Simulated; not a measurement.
**GaSi (quartet): inputs that go wrong at distance Si1–Ga2 = 2.192 Å**

2 inputs are run for GaSi (quartet) as typed; the log has to tell whether the result can be used and what must change.

Program: an electronic-structure code, Gaussian basis. Level of theory: the settings change from run to run. These are calculated values, not measurements.

23 further runs of the same task are left out: 2 for a known fault of the program, 18 that didn't finish, 3 set aside as unsound or not needed. Runs told in other sessions of the task aren't counted.

## Step 1: The system

The geometry derives from a PBE0/def2-TZVP stationary point (not a proven minimum). One bond is set to the value named and the two fragments are kept rigid. No spin-orbit coupling is included. The filled d shell of Ga may be among the frozen orbitals whatever the setting's name suggests.

2 atoms, charge 0, spin multiplicity 4.

Atoms are counted from 1 here; the program's logs count them from 0.

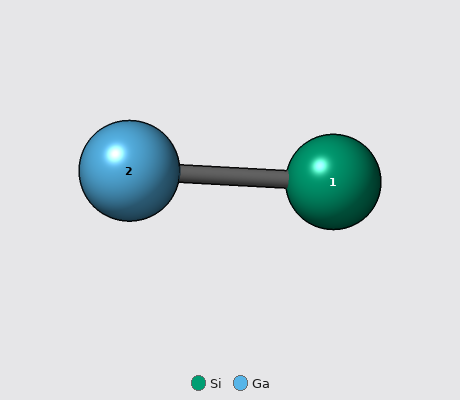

The structure; silicon teal, gallium blue; atoms are numbered from 1 in the order of the file.

## Step 2: Attempt 1

File in.yaml:

```yaml
crystal:
  periodic: [false, false, false]
  atoms:
    - {symbol: Si, position_ang: [0.000000, 0.000000, 0.000000]}
    - {symbol: Ga, position_ang: [0.000000, 0.000000, 2.192000]}
basis:
  gaussian: {orbitals: cc-pVDZ}
magnetization: {spin_polarized: false, initial_magnetization: 3}
correlation: {method: fic_mrcisd_q, electrons: valence, active_space: {window: {electrons: 6, orbitals: 5}}}
```

Launch:

```
> dft run in.yaml --threads 1 --pin off --events-out ev --progress --plain --max-ram 2393MiB
```

What it wrote:

```text
Functional definition: HF
  name "HF"
  cite "Fock, Z. Phys. 61, 126 (1930) doi:10.1007/BF01340294"
  parent pbe
  exchange = exact_x
  correlation = 0
509 factors; integrals over basis functions are off by at most 8.9e-4 eV
mean field evaluation 1: about -60193.4554 eV, gradient 4.1e0 eV
mean field evaluation 2: about -60193.5117 eV, gradient 4.4e0 eV
mean field evaluation 4: about -60193.7610 eV, gradient 8.2e-1 eV
mean field evaluation 8: about -60193.7721 eV, gradient 9.1e-3 eV
mean field evaluation 16: about -60193.7129 eV, gradient 8.8e-1 eV
mean field -60193.77212987 eV, -2212.0803249686 hartree, gradient 8.7e-6 eV, S^2 3.750000; 2 other end points of the search recorded, 0 dependent functions left out
reference -60193.77212987 eV, -2212.0803249686 hartree; 24, 21 occupied and 21, 24 virtual orbitals, 509 factors
Error: 6 electrons in 5 orbitals form no window around the highest filled level of the reference
```

It took 0.81 s on 1 thread of Arm Neoverse V1, shared host.

Diagnosis: The run stopped with an error. The active window can't be built from these electrons and orbitals. Fix: choose counts that fit the spin, the electrons and the basis.

## Step 3: Attempt 2

File in.yaml:

```yaml
crystal:
  periodic: [false, false, false]
  atoms:
    - {symbol: Si, position_ang: [0.000000, 0.000000, 0.000000]}
    - {symbol: Ga, position_ang: [0.000000, 0.000000, 2.192000]}
basis:
  gaussian: {orbitals: cc-pVDZ}
magnetization: {spin_polarized: false, initial_magnetization: 3}
correlation: {method: fic_mrcisd_q, electrons: valence, active_space: {window: {electrons: 5, orbitals: 5}, states: [{multiplicity: 4, weights: [1, 1]}], root: 2}}
accuracy: high
```

The command is unchanged.

What it wrote:

```text
Error: the active space averages no state 2, counted from zero
```

Wall time 0.03 s (1 thread of Arm Neoverse V1, shared host).

**Diagnosis.** The run was refused. The root asked for lies beyond the states averaged. Fix: average more states or name a lower root.

## Step 4: How the runs ended

| attempt | level | ended | cause | time |
| --- | --- | --- | --- | --- |
| 1 | MRCISD+Q(6,5)/cc-pVDZ | stopped by an error | the active window can't be built from these electrons and orbitals | 0.81 s |
| 2 | MRCISD+Q(5,5)/cc-pVDZ | refused | the root asked for lies beyond the states averaged | 0.03 s |

1 stopped by an error, 1 refused.
